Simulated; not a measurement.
# Run report: RbCl, single-point calculation

RbCl (P4/mmm, 2 atoms in the cell), computed with DFT, PBEsol, all-electron LAPW, Dirac equation with spin-orbit coupling; levels at fixed fractional wave vectors of a strained or displaced cell.

The structure derives from an entry of the Crystallography Open Database. It belongs to a series of runs on one base structure; here: film at in-plane strain -0.02.

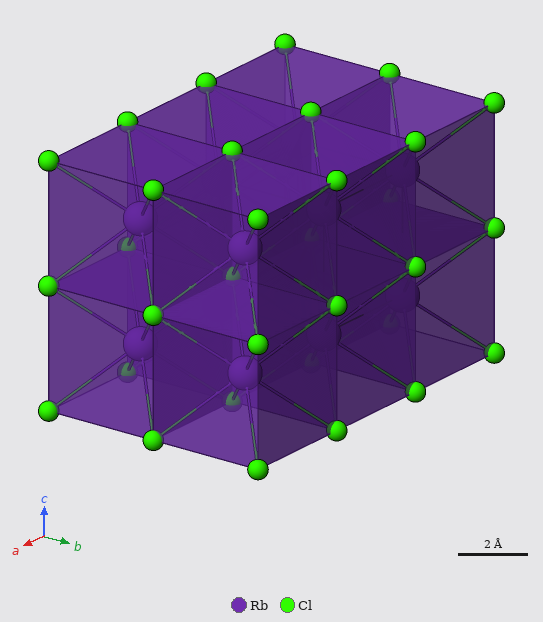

Fig. 1: The structure as given in the input (polyhedral view of the cell of the calculation, repeated 2 × 1 × 1, seen at an oblique angle; polyhedra are completed across the faces of the cell).

Results in brief:

```tsv
quantity	value
outcome	converged
space group (tolerance 0.01 Å)	P4/mmm (123)
electrons in bands (core shells apart)	38
free energy	−93622.4691 eV
Fermi energy	4.377 eV
gap on the k-point mesh	5.03 eV
net moment of the cell	0.00 μB
integrated absolute moment	0.00 μB
pressure	0.71 GPa
largest force (length of the vector)	under 0.001 eV/Å
hardware	1 thread of Intel Xeon (Granite Rapids), 64 GiB of memory available, shared host
wall time	36 s
peak memory	0.45 GiB
```

The input:
```yaml
crystal:
  lattice:
    - [3.80866058256, 0.0, 0.0]
    - [0.0, 3.80866058256, 0.0]
    - [0.0, 0.0, 3.91875556108]
  atoms:
    - { symbol: Rb, position: [0.0, 0.0, 0.0] }
    - { symbol: Cl, position: [0.5, 0.5, 0.5] }
kpoints:
  mp_grid: { grid: [6, 6, 6] }
scf:
  occupations: { method: fixed }
  convergence: { dr2_threshold: 1.0e-10 }
hamiltonian:
  xc: pbesol
  pseudopotentials: { kind: all_electron, lapw: { basis_error: 0.0005 } }
magnetization:
  noncollinear: true
  spin_orbit: true
output:
  forces: true
  stress: true
  eigenstates:
    kpoints:
      - [0.0, 0.0, 0.0]
      - [0.0, 0.5, 0.5]
      - [0.5, 0.0, 0.5]
      - [0.5, 0.5, 0.0]
      - [-0.5, -0.5, -0.5]
      - [0.0, -0.5, 0.0]
      - [0.0, 0.0, -0.5]
      - [-0.5, 0.0, 0.0]
  eigenvalues: true
```

Run as:
```bash
dft run input.yaml --threads 1 --pin off --max-ram 3072MiB --backend cpu --events-out ev --progress --plain --runs-dir out
```

Output:
```
LAPW: plane waves up to 6.024 Å⁻¹, error target 5.0e-4 eV per atom; Dirac's equation on spinors; Cl in spheres of 1.653 Å, 13 of its electrons in bands; Rb in spheres of 1.678 Å, 25 of its electrons in bands (how accurate: hamiltonian.pseudopotentials.lapw.basis_error, Limitations)
Engine: dft, x86_64-unknown-linux-gnu
Pseudopotentials: kind: all_electron
Pseudopotential: Rb, LAPW, valence charge 25, lapw/all_electron/dirac/gaussian/Rb, Dirac's equation, gaussian nucleus
Pseudopotential: Cl, LAPW, valence charge 13, lapw/all_electron/dirac/gaussian/Cl, Dirac's equation, gaussian nucleus
Functional definition: PBEsol
  exchange = pbesol_x
  correlation = pbesol_c
davidson cushion auto → on  (no smearing: the cushion is to keep the highest requested band from converging to the state above it; pin scf.eigensolver.cushion to override)
non-collinear run that drives no moment, with spin-orbit: no starting moment large enough to seed its density (crystal.atoms[].spin), no starting occupations that ask for one, no magnetisation constraint and no magnetic field, so the semilocal B_xc is pinned to zero
Crystal: 2 atoms, lattice volume = 56.845 Å³
Basis set: ecut = 138.26909448886758 eV, 203 PW (Γ), exchange–correlation at level 2
Bands: 46, of which v1, the nominal top of the filled ones, is band 38 counted from 1 (37 counted from 0)
Symmetry: 16 space group operations + 16 with time reversal
Magnetic group: BNS 123.340 (UNI 1000), of the structure as read, at distance tolerance 3.8e-5 Å
k-points: 40 of 216
Non-local potential: Rb, projectors of the file, none
Non-local potential: Cl, projectors of the file, none
Initial density: superposition of atomic densities (chi_scale 0.1, normalization cell, long waves kept (reshape's long-wave potential 0.00 eV rms))
Initial wavefunctions: plane waves of lowest kinetic energy (no species holds an atomic orbital)
Functional: x = pbesol(κ = 0.804, μ = 0.12345679012345678), c = pbesol(β = 0.046)
iter 1 solved again at ethr=9.45e-4 eV; its pass at ethr=1.00e-1 eV (dr2=3.59e-1 eV) is discarded
SCF iter   1: F=—  HF=-93622.775255 eV  |F-HF|=—  |Δ(HF+E_count)|=         —  Δρ=1.59e-2  dr2=3.59e-1  dr2_m=0.00e0 (ungated)  ethr=9.45e-4  |M|=0.00e0 ∫|m|=0.00e0 μB  β_m=0.30  ⟨swp⟩=2.7  Hψ=11204  notcnv=0
preconditioner: auto → Resta (q_TF=auto, 2.551 Å⁻¹)  ε∞=2.7  [insulator: Δε(μ)=5.921 eV  Ē_g=14.192 eV  n_scr=18 (ndim 8)  ℏωp=18.4 eV  f_vac=0.000  ε∞_Penn≈2.7]
spin=Noncollinear: Resta preconditioning applied to the charge; magnetization (m_x, m_y, m_z) channels mix plain (no charge-response kernel on spin).
SCF iter   2: F=—  HF=-93622.540833 eV  |F-HF|=—  |Δ(HF+E_count)|=   2.34e-1  Δρ=1.07e-2  dr2=1.73e-1  dr2_m=0.00e0 (ungated)  ethr=9.45e-4  |M|=0.00e0 ∫|m|=0.00e0 μB  β_m=0.44  ⟨swp⟩=2.6  Hψ=6292  notcnv=0
SCF iter   3: F=—  HF=-93622.467565 eV  |F-HF|=—  |Δ(HF+E_count)|=   7.33e-2  Δρ=4.92e-3  dr2=4.05e-2  dr2_m=0.00e0 (ungated)  ethr=4.56e-4  |M|=0.00e0 ∫|m|=0.00e0 μB  β_m=0.71  ⟨swp⟩=3.0  Hψ=6042  notcnv=0
iter 4 solved again at ethr=3.67e-6 eV; its pass at ethr=1.07e-4 eV (dr2=1.39e-3 eV) is discarded
SCF iter   4: F=—  HF=-93622.468133 eV  |F-HF|=—  |Δ(HF+E_count)|=         —  Δρ=9.07e-4  dr2=1.39e-3  dr2_m=0.00e0 (ungated)  ethr=3.67e-6  |M|=0.00e0 ∫|m|=0.00e0 μB  β_m=0.84  ⟨swp⟩=2.0  Hψ=10584  notcnv=0
the basis was enlarged: its passes take 546.2 KiB over the memory plan, 1 of 1 planned eigensolver slots
SCF iter   5: F=—  HF=-93622.469101 eV  |F-HF|=—  |Δ(HF+E_count)|=   9.68e-4  Δρ=1.40e-4  dr2=8.44e-6  dr2_m=0.00e0 (ungated)  ethr=3.66e-6  |M|=0.00e0 ∫|m|=0.00e0 μB  β_m=0.77  ⟨swp⟩=3.0  Hψ=6586  notcnv=0
SCF iter   6: F=—  HF=-93622.469070 eV  |F-HF|=—  |Δ(HF+E_count)|=   3.10e-5  Δρ=5.93e-5  dr2=1.73e-6  dr2_m=0.00e0 (ungated)  ethr=2.22e-8  |M|=0.00e0 ∫|m|=0.00e0 μB  β_m=0.72  ⟨swp⟩=3.4  Hψ=6890  notcnv=0
SCF iter   7: F=—  HF=-93622.469071 eV  |F-HF|=—  |Δ(HF+E_count)|=   9.35e-7  Δρ=2.54e-5  dr2=4.05e-7  dr2_m=0.00e0 (ungated)  ethr=4.55e-9  |M|=0.00e0 ∫|m|=0.00e0 μB  β_m=0.86  ⟨swp⟩=3.0  Hψ=6728  notcnv=0
SCF iter   8: F=—  HF=-93622.469071 eV  |F-HF|=—  |Δ(HF+E_count)|=   7.61e-7  Δρ=3.63e-6  dr2=1.16e-8  dr2_m=0.00e0 (ungated)  ethr=1.07e-9  |M|=0.00e0 ∫|m|=0.00e0 μB  β_m=0.84  ⟨swp⟩=3.5  Hψ=6992  notcnv=0
SCF iter   9: F=—  HF=-93622.469071 eV  |F-HF|=—  |Δ(HF+E_count)|=   1.13e-8  Δρ=1.12e-6  dr2=9.75e-10  dr2_m=0.00e0 (ungated)  ethr=3.06e-11  |M|=0.00e0 ∫|m|=0.00e0 μB  β_m=0.92  ⟨swp⟩=3.5  Hψ=6911  notcnv=0
SCF iter  10: F=-93622.469071 eV  HF=-93622.469071 eV  |F-HF|=7.28e-11  |Δ(HF+E_count)|=   1.05e-9  Δρ=1.46e-7  dr2=1.32e-11  dr2_m=0.00e0 (ungated)  ethr=8.06e-12 (applied; sched 2.56e-12)  |M|=0.00e0 ∫|m|=0.00e0 μB  ⟨swp⟩=3.0  Hψ=6552  notcnv=0
SCF 1 converged in 10 iterations: F = -93622.469071 eV  dr2 = 1.32e-11
```

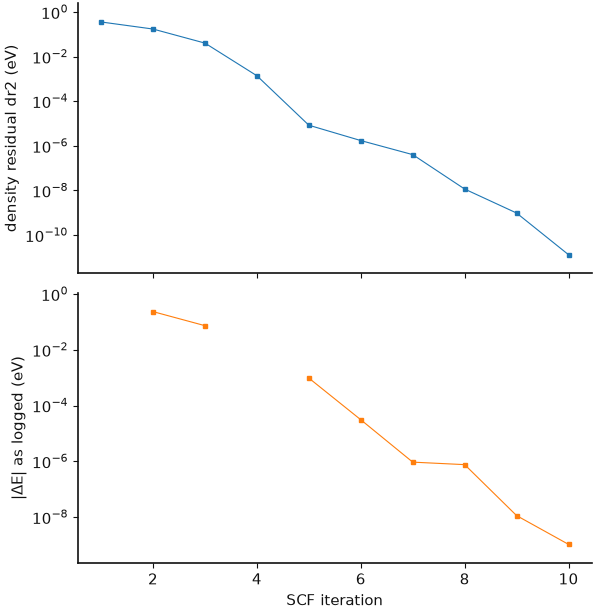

Fig. 2: Convergence of the self-consistent field: density residual dr2 and size of the energy change against the SCF iteration. The residual falls at every step.

```
NSCF: frozen V_eff on 8 k-points
SCF converged after 10 iterations
Magnetization: |M| = 0.0000 μB,  M = (+0.0000, +0.0000, +0.0000) μB
Absolute magnetization: 0.0000 μB (∫|m|)
  site 0: m = (+0.0000, +0.0000, +0.0000) μB, |m| = 0.0000 μB  (R = 1.68 Å)
  site 1: m = (+0.0000, +0.0000, +0.0000) μB, |m| = 0.0000 μB  (R = 1.65 Å)
Free energy (F): -93622.469071 eV
Harris-Foulkes:  -93622.469071 eV  (|F-HF|=7.28e-11)
Internal energy: -93622.469071 eV  (E = F + TS)
E sigma→0 (E₀):  -93622.469071 eV
Fermi energy:    4.377048 eV
--- Per-component energies (eV) ---
  E_band       = -3321.708982
  E_kinetic    = 95985.534935
  E_xc         = -3443.728951
  E_electrostatic = -186164.275056  (all electrons and nuclei)
  E_smearing   = -0.000000  (= −TS)
  E_closure    = 0.000000  (closes the sum)
  E_atoms      = -93615.688868  (free atoms, spherical and without spin; not in F)
  Σ components = -93622.469071   (vs F -93622.469071, Δ=0.00e0)
  Basis errors (estimates in eV, not in F): energy 2.1e-4 per atom: plane waves 1.9e-4 (1.3e-4 summed), levels above the bands 0.0e0, relativity 2.0e-8, radial functions 1.7e-5, core shells 5.4e-7; eigenvalues (radial functions only) 6.0e-6; not estimated: angular momenta, meshes, grids; target (lapw.basis_error) 5.0e-4; muffin-tin radii Cl 1.653 Å, Rb 1.678 Å
--- Forces (eV/Å), atoms counted from 1 ---
  atom   1  Rb     0.00000000     0.00000000     0.00000000
  atom   2  Cl     0.00000000     0.00000000     0.00000000
  max |Σ_I F_I| component: 1.01e-28 eV/Å
--- Stress (GPa, compression-positive) ---
        1.065202       0.000000       0.000000
        0.000000       1.065202       0.000000
        0.000000       0.000000      -0.000764
  P = ⅓ Tr σ = 0.7099 GPa (7.099 kbar)
--- Band table (eV; the first three rows and the last of 40) ---
  k-point 0: bands = ["-218.7675", "-218.7675", "-209.6402", "-209.6402", "-209.6381", "-209.6381", "-178.9519", "-178.9519", "-177.2607", "-177.2607", "-177.2576", "-177.2576", "-92.8866", "-92.8866", "-92.8844", "-92.8844", "-91.3371", "-91.3371", "-91.3348", "-91.3348", "-91.3343", "-91.3343", "-20.0410", "-20.0410", "-8.1474", "-8.1474", "-4.5478", "-4.5478", "-3.6728", "-3.6728", "-3.6372", "-3.6372", "4.1189", "4.1189", "4.2845", "4.2845", "4.3432", "4.3432", "9.4111", "9.4111", "10.3135", "10.3135", "10.4164", "10.4164", "15.3668", "15.3668"]
  k-point 1: bands = ["-218.7675", "-218.7675", "-209.6402", "-209.6402", "-209.6381", "-209.6381", "-178.9519", "-178.9519", "-177.2607", "-177.2607", "-177.2576", "-177.2576", "-92.8866", "-92.8866", "-92.8844", "-92.8844", "-91.3371", "-91.3371", "-91.3348", "-91.3348", "-91.3343", "-91.3343", "-20.0308", "-20.0308", "-8.1641", "-8.1641", "-4.5490", "-4.5490", "-3.6964", "-3.6964", "-3.6158", "-3.6158", "3.6812", "3.6812", "4.2122", "4.2122", "4.3010", "4.3010", "10.1142", "10.1142", "10.6411", "10.6411", "10.9349", "10.9349", "15.2697", "15.2697"]
  k-point 2: bands = ["-218.7675", "-218.7675", "-209.6402", "-209.6402", "-209.6381", "-209.6381", "-178.9519", "-178.9519", "-177.2607", "-177.2607", "-177.2576", "-177.2576", "-92.8866", "-92.8866", "-92.8844", "-92.8844", "-91.3371", "-91.3371", "-91.3348", "-91.3348", "-91.3343", "-91.3343", "-20.0103", "-20.0103", "-8.2018", "-8.2018", "-4.5501", "-4.5501", "-3.7271", "-3.7271", "-3.5725", "-3.5725", "2.9327", "2.9327", "4.1302", "4.1302", "4.2140", "4.2140", "11.2579", "11.2579", "11.5692", "11.5692", "12.2815", "12.2815", "14.9517", "14.9517"]
  k-point 39: bands = ["-218.7675", "-218.7675", "-209.6402", "-209.6402", "-209.6381", "-209.6381", "-178.9519", "-178.9519", "-177.2607", "-177.2607", "-177.2576", "-177.2576", "-92.8865", "-92.8865", "-92.8844", "-92.8844", "-91.3371", "-91.3371", "-91.3348", "-91.3348", "-91.3343", "-91.3343", "-19.9048", "-19.9048", "-7.7682", "-7.7682", "-4.9152", "-4.9152", "-4.1011", "-4.1011", "-4.0324", "-4.0324", "2.8494", "2.8494", "2.9330", "2.9330", "2.9640", "2.9640", "13.9268", "13.9268", "14.1313", "14.1313", "14.1979", "14.1979", "14.2931", "14.2931"]
```

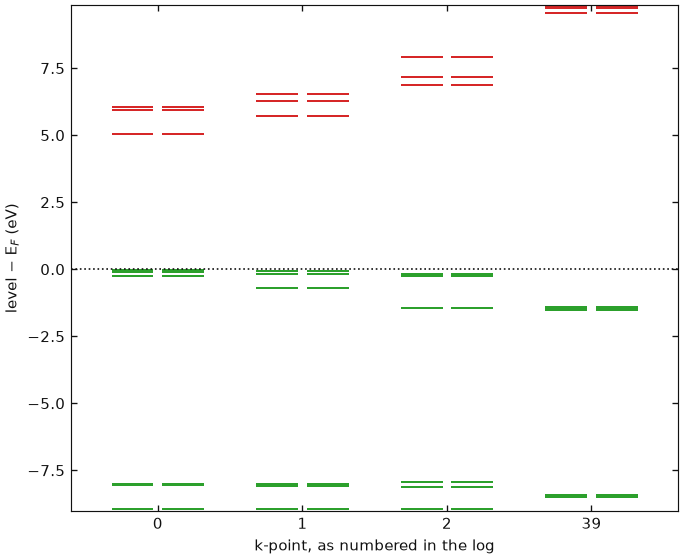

Fig. 3: Kohn–Sham levels near the Fermi level (dotted) at the few k-points that the log prints; levels within 0.02 eV of each other stand side by side. Among these points the highest filled and lowest empty levels are 5.07 eV apart; the gap on the full mesh, 5.03 eV, has an edge at a point that isn't printed.
